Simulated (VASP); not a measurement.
# Electronic density of states of V₃Sb₂

V₃Sb₂ (space group R3̄m, No. 166); a = 5.399 Å and c = 19.996 Å. Computed with LDA in VASP (9 × 9 × 9 k-points). The cell was relaxed with LDA. Zero is the Fermi level.

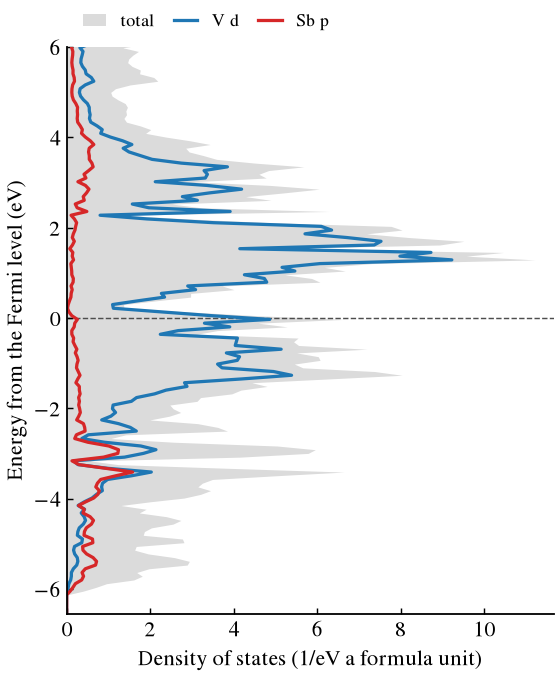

The density of states at the Fermi level is 5.9 per eV and formula unit; within 0.3 eV of it the states are mostly V d (about 75 %). From about −6.1 eV up to zero the filled states follow one another without a break and hold 21 electrons a formula unit; taken together they are mainly V d (about 45 %). The run's other 28 electrons a formula unit lie deeper. The run allowed for magnetic moments and ended with none. The curves by orbital and the shares of the total count only what lies inside spheres round the atoms; the rest lies between them. No spin–orbit coupling is included, which for Sb changes the states noticeably.

Measured cost: 2.7 min on 8 MPI ranks of AMD EPYC 9R45 (Zen 5), shared host (VASP, SCF and DOS, LDA, spin-polarised, V3Sb2, 10 atoms, k-mesh 9×9×9, cutoff 400 eV).
